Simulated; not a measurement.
# ZnO: what strain does to the gap

Zincite (ZnO), hexagonal, space group P6₃mc (No. 186); a = 3.235 Å and c = 5.211 Å. The plane perpendicular to [001] was stretched or squeezed and the cell left free along [001], as in a thin film on a substrate; bands by the unnamed code with r²SCAN. The gap is that between the band edges, searched over the whole zone.

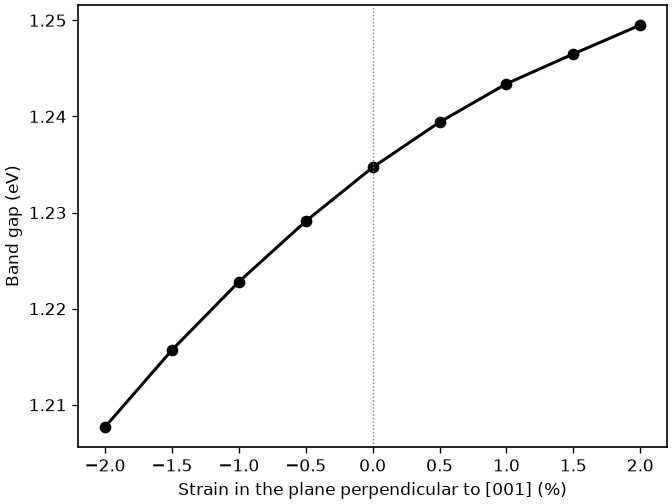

The gap is 1.23 eV without strain. At 0.5 % of compression it narrows by 6 meV, at 0.5 % of stretching it widens by 5 meV. r²SCAN as a rule gives gaps that are too small; their change with strain is more reliable.

Values given without a source come from calculations.

Measured cost of this study's runs, whether or not they are used above (unnamed code, r2SCAN, ZnO, 4 atoms, cutoff 600 eV), all on 4 threads of Intel Xeon at 2.50GHz (Skylake/Cascade Lake), shared host:

| run | k-mesh | dense mesh | runs | wall time |
| --- | --- | --- | --- | --- |
| SCF | 6×6×4 | – | 1 | 8.4 s |
| cell relaxation | 9×9×4 | – | 2 | 37 to 75 s each |
| relaxation of atoms | 9×9×4 | – | 19 | 39 to 88 s each |
| SCF, dense-mesh levels and bands, from a saved state | 9×9×4 | 18×18×8 | 6 | 29 to 38 s each |
| SCF and states at listed k-points, from a saved state | 9×9×4 | – | 9 | 18 to 29 s each |
| SCF, dense-mesh levels and bands, from a saved state | 9×9×4 | 12×12×8 | 3 | 24 to 28 s each |

Each time is that of one step. Some steps read the files of earlier runs, which need not all be listed here.
